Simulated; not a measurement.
# The antisite B_Ga in GaBO3 (R-3c) at charge +1, part 2 of 2

How does the lattice of GaBO3 (R-3c) respond to B_Ga at charge +1, and which states lie at the filling edge? The model is a cell of 80 host atoms with 1 Ga taken out and 1 B put in.

Plane-wave PAW DFT, PBEsol; relaxation and single points of a defect supercell at fixed charge in a uniform background.

So far: Set-up; Geometry, PBEsol.

**2. Geometry, PBEsol (continued)**

Level of this step: plane-wave PAW DFT, PBEsol; relaxation of all atoms of a defect supercell at fixed charge in a uniform background.

Relaxation path:

```tsv
step	energy less that of the first step (eV)	largest force component (eV/Å)
1	0.0000	3.0690
2	-2.5987	1.4633
3	-3.6022	1.0218
4	-4.0089	1.4330
5	-4.3410	0.9045
6	-4.8553	1.5837
7	-5.3612	0.9226
8	-5.7617	0.6438
9	-5.9061	0.0821
10	-5.8688	0.3367
11	-5.9110	0.0447
12	-5.9113	0.0140
```

Relaxation step 10 was tried and not accepted.

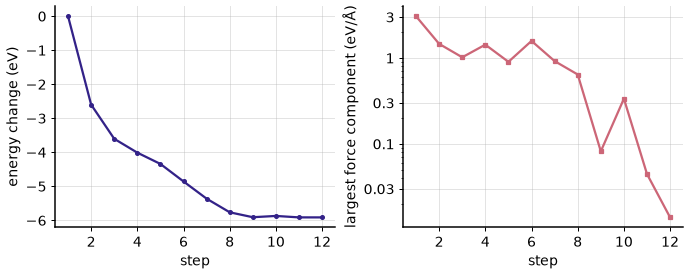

Energy and largest force along the relaxation.

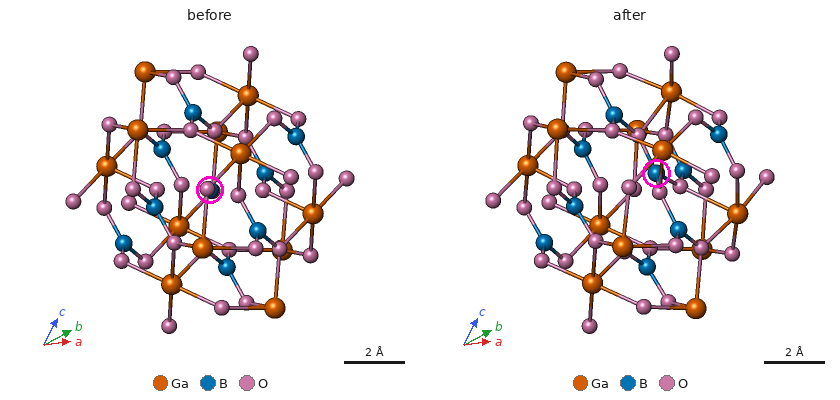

Before and after: the atoms that start within 5 Å of the centre. B72, which moves most, is ringed if it is among them.

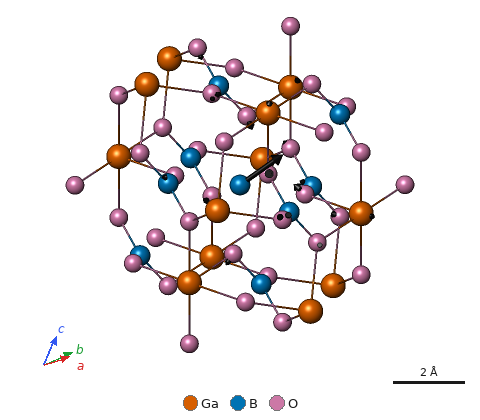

Displacements in the relaxation from the typed sites near the centre, exaggerated, the mean shift taken out; the longest in the cell stands for 1.03 Å.

The atoms that moved most (Å, from the sites as typed, ahead of the random displacement, the mean shift of all atoms taken out):

```tsv
atom	dx	dy	dz	length
B72	0.000	0.000	1.032	1.032
O59	-0.210	0.017	-0.022	0.211
O70	0.090	-0.190	-0.022	0.211
O38	0.119	0.173	-0.022	0.211
O27	-0.063	0.013	-0.119	0.136
O15	0.022	-0.061	-0.119	0.135
O46	0.043	0.049	-0.119	0.135
O10	-0.113	-0.039	-0.029	0.123
```

The largest force component ends at 0.0140 eV/Å, within the tolerance of 0.02 eV/Å. The energy fell by 5.91 eV, counted from the randomly displaced start.

Neighbours of B72 at the end:

```tsv
atom	distance (Å)
O70	1.406
O59	1.406
O38	1.406
B73	2.571
B24	2.574
B14	2.574
B44	2.574
O46	2.868
O15	2.868
O27	2.869
O35	2.869
O67	2.869
O56	2.870
```

Among the atoms that came to bonding distance: O38–B72 1.41 Å (from 1.99); O59–B72 1.41 Å (from 1.99); O70–B72 1.41 Å (from 1.99).

**3. Levels and charges at this geometry**

The relaxed structure is kept and the sampling changed to a 2×2×2 shifted mesh. This run also reports how far each state near the gap is spread, and the spin density at the nuclei.

The sampling is now a 2×2×2 shifted mesh.

Input file qp1_M1.point/input.yaml:

```yaml
crystal:
  checkpoint: "../qp1_M1.relax.run"
  host: checkpoint
total_charge: 1
basis:
  ecutwfc: 420
  xc_grid: 2
hamiltonian:
  xc: pbesol
kpoints:
  mp_grid: { grid: [2, 2, 2], shift: [0.5, 0.5, 0.5] }
magnetization:
  spin_polarized: true
  initial_magnetization: 1
  spin_locking: { lock_magnetization: hard }
scf:
  occupations: { method: fermi_dirac, width: 0.01 }
  max_iter: 80
output:
  forces: true
  eigenvalues: true
  charged_corrections:
    epsilon: [3.9, 3.9, 3.48]
    static_epsilon: [10.39, 10.39, 11.08]
    defect_position: [0.5, 0.5, 0.5]
  eigenstates: { localisation: true }
  populations: true
  efg: {}
checkpoint:
  read: "../qp1_M1.relax.run"
  write: "../qp1_M1.point.run"
  compress: false
  write_wavefunctions: false
  write_every: 100000
```

Started as:

```bash
$ dft run input.yaml --threads 4 --pin off --max-ram 7536MiB --backend cpu --events-out ev --progress --plain --runs-dir out
```

Numbers of over 12 decimals in the logs are rounded to 6 here.

What it wrote:

```text
[...]
crystal.checkpoint: the structure is that of <dir>, a `relax` run, at its step 12: its result, under pbesol at a charge of 1 e; 80 atoms read, 0 with a starting moment; crystal.structure_sha256 for this input is
[...]
Crystal: 80 atoms, lattice volume = 688.139 Å³
Basis set: ecut = 420 eV, 13447 PW (Γ), exchange–correlation on 150×150×150 points (8 copies of the dense FFT grid, shifted against one another)
Bands: 347, of which v1, the nominal top of the filled ones, is band 267 counted from 1 (266 counted from 0)
Symmetry: 1 space group operations
[...]
k-points: 4 of 8 (time reversal used)
[...]
Stability of the state it starts from, as read at its close in the collinear treatment: not read negative (Ritz values of 1 − χ₀K, real part plus size of imaginary part, from 1.2 to 1.3, by its mixing steps under no symmetry); [...]
Starting moments: Σ|m| = 1 μB on 80 of 80 sites; this step starts from the density that it was given
[...]
iter 1 solved again at ethr=1.89e-6 eV; its pass at ethr=3.10e-3 eV (dr2=1.01e-2 eV) is discarded
[...]
SCF iter  11: F=-85723.153511 eV  HF=-85723.153511 eV  |F-HF|=6.85e-9  |Δ(HF+E_count)|=  7.71e-10  Δρ=7.46e-7 (↑4.30e-7 ↓7.46e-7)  dr2=7.55e-9  dr2_m=4.21e-10  M=1.000 μB ∫|m|=1.097 μB  ethr=2.81e-12  ⟨swp⟩=3.0  Hψ=5665  notcnv=0
SCF 1 converged in 11 iterations: F = -85723.153511 eV  dr2 = 7.55e-9
[...]
SCF converged after 11 iterations
[...]
Magnetization: 1.0000 μB (267.0000 up, 266.0000 down)
Absolute magnetization: 1.0978 μB (∫|ρ↑−ρ↓|, with the PAW one-centre terms)
[...]
Per-site moments (μB) at R_I (Å): [(-2.3828629734911596e-5, 0.818523), (3.394062186080052e-5, 0.813257), (-0.000195235, 0.569632), [... 77 left out ...]
Free energy (F): -85723.153511 eV
[...]
Internal energy: -85723.147712 eV  (E = F + TS)
E sigma→0 (E₀):  -85723.150611 eV
Entropy (-TS):   -0.005800 eV (-0.072 meV/atom)
Fermi energy:    7.738860 (↑ 9.488903, ↓ 7.738860) eV
[...]
--- Forces (eV/Å), atoms counted from 1 ---
  atom   1  Ga    -0.00129835     0.00125382    -0.00013318
  atom   2  Ga    -0.00121184    -0.00253365    -0.00052345
  [... 11 atoms left out ...]
  atom  14  B      0.01565608     0.01452051    -0.00028020
  atom  15  O      0.01550672    -0.00834168     0.00729822
  [... 8 atoms left out ...]
  atom  24  B      0.00972200    -0.01986583    -0.00057987
  [... 2 atoms left out ...]
  atom  27  O     -0.01136041    -0.01482356     0.01185102
  [... 10 atoms left out ...]
  atom  38  O      0.01558605    -0.05707486     0.01113692
  [... 5 atoms left out ...]
  atom  44  B     -0.02186010     0.00633852    -0.00238793
  [... 1 atom left out ...]
  atom  46  O     -0.01053216     0.01608411     0.00767841
  [... 12 atoms left out ...]
  atom  59  O      0.04110248     0.04133232     0.01174466
  [... 10 atoms left out ...]
  atom  70  O     -0.05949294     0.01479836     0.00900598
  [... 1 atom left out ...]
  atom  72  B      0.00242055     0.00060995    -0.02905203
  [... 8 atoms left out ...]
  max |Σ_I F_I| component: 2.98e-5 eV/Å
--- PAW observables at the nuclei: V_zz in 10²¹ V/m², potentials from the cell's mean, atoms counted from 1 ---
  [... 26 lines on atoms farther from the defect left out ...]
  atom  14  B  V_zz =    +2.496029   η = 0.4826   by run symmetry: allowed
            electrostatic potential = -324.353269 V   contact ρ = 481.699787 e/Å³   contact ρ_s (e/Å³): all electrons -0.000547, valence -0.000655
  atom  15  O  V_zz =    +4.622938   η = 0.9137   by run symmetry: allowed
[...]
atom  24  B  V_zz =    +2.496021   η = 0.4830   by run symmetry: allowed
[...]
atom  27  O  V_zz =    +4.651974   η = 0.8881   by run symmetry: allowed
[...]
atom  38  O  V_zz =    +9.129888   η = 0.6785   by run symmetry: allowed
[...]
atom  44  B  V_zz =    +2.495621   η = 0.4831   by run symmetry: allowed
[...]
atom  46  O  V_zz =    +4.600179   η = 0.9399   by run symmetry: allowed
[...]
atom  59  O  V_zz =    +9.130106   η = 0.6784   by run symmetry: allowed
[...]
atom  70  O  V_zz =    +9.129168   η = 0.6785   by run symmetry: allowed
[...]
atom  72  B  V_zz =    +2.321885   η = 0.0004   by run symmetry: allowed
[...]
F Makov-Payne    = n/a  (the rows are of the electrons' constant alone; dft place-levels tells what screens the charge)
[...]
--- Band table (eV; the first three rows and the last of 8) ---
[...]
[... further k-points left out ...]
--- Löwdin populations: 80 sites ---
  site symbol       q [e]    m [muB]
     0     Ga     11.9575    -0.0002
     1     Ga     11.9579    -0.0001
  [... 11 atoms left out ...]
    13      B      2.3774    -0.0005
    14      O      6.4191     0.2216
  [... 8 atoms left out ...]
    23      B      2.3774    -0.0005
  [... 2 atoms left out ...]
    26      O      6.4200     0.2191
  [... 10 atoms left out ...]
    37      O      6.3309    -0.0000
  [... 5 atoms left out ...]
    43      B      2.3774    -0.0005
  [... 1 atom left out ...]
    45      O      6.4183     0.2242
  [... 12 atoms left out ...]
    58      O      6.3309    -0.0000
  [... 10 atoms left out ...]
    69      O      6.3309    -0.0000
  [... 1 atom left out ...]
    71      B      2.3354    -0.0016
  [... 8 atoms left out ...]
  spilling = 0.004609 (of n_electrons = 533.000000)
```

Wall time 3.3 min (4 threads of Arm Neoverse V2, shared host); peak memory 4.9 GiB; 12 min of CPU time.

Reading the cycles: dr2 is the Hartree energy of the density residual (eV), the measure of convergence; HF is the Harris–Foulkes estimate of the energy, which meets the free energy F at convergence.

Under PBEsol at a 2×2×2 shifted mesh the largest force component on this structure is 0.07 eV/Å.

States next to the filling edge at the first k-point, on the run's own zero (eigenstates.tsv). The participation number counts the atoms that a state is spread over, of 80; bands count from 0.

```tsv
spin	band	energy (eV)	occupation	participation	largest share on	share
down	259	7.231	1.00	27.7	O30	0.07
down	260	7.236	1.00	31.6	O80	0.07
down	261	7.318	1.00	33.6	O27	0.05
down	262	7.364	1.00	31.0	O76	0.07
down	263	7.373	1.00	34.4	O77	0.06
down	264	7.478	1.00	17.0	O26	0.08
down	265	7.761	0.10	7.7	O27	0.25
down	266	7.768	0.05	7.9	O46	0.23
down	267	11.581	0.00	55.6	Ga1	0.04
down	268	11.899	0.00	28.3	B72	0.13
down	269	12.515	0.00	35.6	B72	0.10
up	261	7.270	1.00	36.5	O69	0.05
up	262	7.303	1.00	34.4	O76	0.06
up	263	7.314	1.00	31.7	O75	0.06
up	264	7.361	1.00	18.1	O17	0.10
up	265	7.380	1.00	18.3	O46	0.13
up	266	7.395	1.00	18.0	O27	0.14
up	267	11.575	0.00	56.0	Ga1	0.04
up	268	11.897	0.00	28.7	B72	0.13
up	269	12.509	0.00	35.4	B72	0.10
up	270	13.067	0.00	31.3	Ga51	0.12
up	271	13.068	0.00	31.7	Ga61	0.10
```

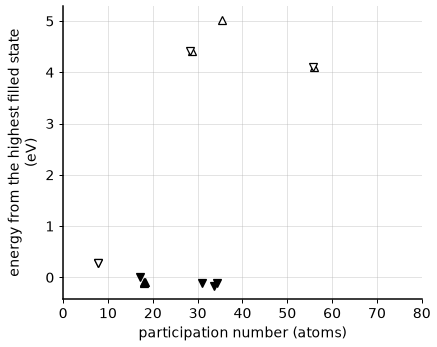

States next to the filling edge at the first k-point: energy against spread. Filled marks are occupied, open marks empty; triangles up and down are the spins.

Valence electrons by atom (Löwdin), nearest atoms first, with the excess over far atoms of the same element, which can also hold differences between inequivalent host sites (the log counts sites from 0):

```tsv
atom	distance from the centre (Å)	electrons	excess
B72	1.03	2.335	-0.074
O70	1.81	6.331	-0.149
O38	1.81	6.331	-0.149
O59	1.82	6.331	-0.149
O27	2.11	6.420	-0.060
O15	2.12	6.419	-0.061
O46	2.12	6.418	-0.062
B24	2.80	2.377	-0.032
```

The largest moments in the atoms' spheres: O46 0.13, O15 0.13, O27 0.13, O77 0.05, O76 0.05, O75 0.05 μB.

Contact couplings A = (2/3) μ0 ge μB gN μN ρs / (2S h), for each element's most abundant magnetic isotope:

```tsv
atom	isotope	distance from the centre (Å)	contact spin density (e/Å³)	A (MHz)
Ga71	69Ga	5.80	-0.262	-41.7
Ga41	69Ga	3.56	-0.164	-26.1
Ga11	69Ga	3.55	-0.160	-25.5
Ga21	69Ga	3.55	-0.160	-25.5
O46	17O	2.12	0.153	-13.7
O15	17O	2.12	0.151	-13.6
O27	17O	2.11	0.150	-13.5
B63	11B	2.91	-0.0385	-8.2
B53	11B	2.92	-0.0381	-8.1
B33	11B	2.91	-0.0376	-8.0
```

From the caveats of place-levels on the PBEsol run of this state at a 2×2×2 shifted mesh, each cut to its opening words:

- charge +1 (1 μB): how wide its charge is, is not read beside other atoms or cores, and a band state would take no correction
- charge +1 (1 μB): the far atoms show a dipole or second moment of the defect's charge, for which the correction takes or leaves out 0.106 eV: further moments aren't read, and [...]
- charge +1 (1 μB): its displacements don't fall off away from the defect: farther atoms stand 0.037 Å off the host's places

**4. What came out**

- charge: +1
- total moment: 1.00 μB, locked in the input
- energy gained in the first finished relaxation of this state as set up: 5.91 eV, from the randomly displaced start
- largest displacement from the ideal sites: 1.03 Å
- neighbours of B72: O 1.41, O 1.41, O 1.41, B 2.57, B 2.57, B 2.57, B 2.57 Å
- correction by place-levels, image charge and alignment (PBEsol): 0.02 eV
- move of B72 off its site: 1.03 Å
- states at the filling edge: filled in part
- largest moment in an atom's sphere: 0.13 μB on O46; 2 others come within a tenth of that

At charge +1 the cell relaxes by 5.91 eV from its start (a figure that depends in part on that start) in its first finished relaxation; after the last one (PBEsol) atoms stand up to 1.03 Å from the ideal sites. place-levels (PBEsol) holds charge +1 at 1 μB, and puts (+1/0) at 0.64 eV above the valence top, with a gap of 4.17 eV. The energy fell by 5.911 eV from the randomly displaced start; against the sites as typed, B72 ends farthest off, by 1.03 Å, once the mean shift is taken out. B72 ends 1.03 Å from where it was put, so the defect's name tells the start alone. Against a neutral run at the same places, place-levels reads the difference in charge as wide (1.85 Å where it is widest against the cell, wide from 1.32 Å); the carrier so read can be that of either run. Under PBEsol at a 2×2×2 shifted mesh, some levels at the filling edge are filled in part, under a smearing of 0.01 eV. Keep in mind: PBEsol makes the gap too small and tends to spread out bound carriers.

[Logs are printed without paths, hosts, clocks, repeated set-up lines and the standing remarks that a program may print on its own settings, such as how far it seeks lower states.]

[Hosts, paths, dates, database ids (printed as entryN), source tags and the programs' standing remarks are cut or masked in the printed files.]

[A defect's name tells the site on which it was built; relaxed atoms can leave that site.]

[For some hosts the program warned that the k-mesh of the response run may be too coarse for force constants and the static dielectric constant; such warnings are not shown here.]
